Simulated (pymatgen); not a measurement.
# MgBi₂O₆: X-ray and neutron lines compared

MgBi₂O₆, orthorhombic, space group Pmn2₁ (No. 31), a = 7.994 Å, b = 5.819 Å and c = 5.467 Å (computed by DFT). The two patterns below are simulations from the same structure, for Cu Kα radiation (1.5418 Å) and neutrons of 1.225 Å (without magnetic scattering). The axis Q = 4π sin θ/λ doesn’t depend on the wavelength, so lines of the same planes stand at the same place.

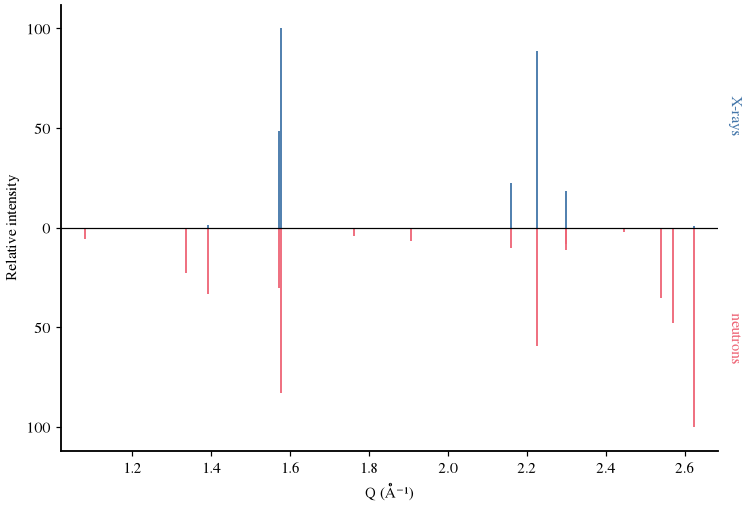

In the range that both cover, (011) (d = 3.984 Å) is the strongest line with X-rays and (301) (d = 2.395 Å) with neutrons. (301) goes from 1 % with X-rays to 100 % with neutrons. (211) goes from 89 % with X-rays to 59 % with neutrons. X-rays scatter from electrons, so Bi with 83 of them outweighs O with 8, and the atoms' scattering falls off towards high Q. Neutrons scatter from nuclei, without such a fall-off, and with scattering lengths that have nothing to do with the number of electrons: 8.5 fm for Bi, 5.4 fm for Mg and 5.8 fm for O. Both patterns are scaled to their strongest line in the range shown; lines under about 1 % are missing. The run says nothing on whether this crystal structure is the stable one.

Wall times of the underlying runs (pymatgen, MgBi2O6), all on 1 thread of Arm Neoverse N1, shared host:

| run | wall time |
| --- | --- |
| X-ray powder pattern | 2.5 s |
| neutron powder pattern | 2.5 s |
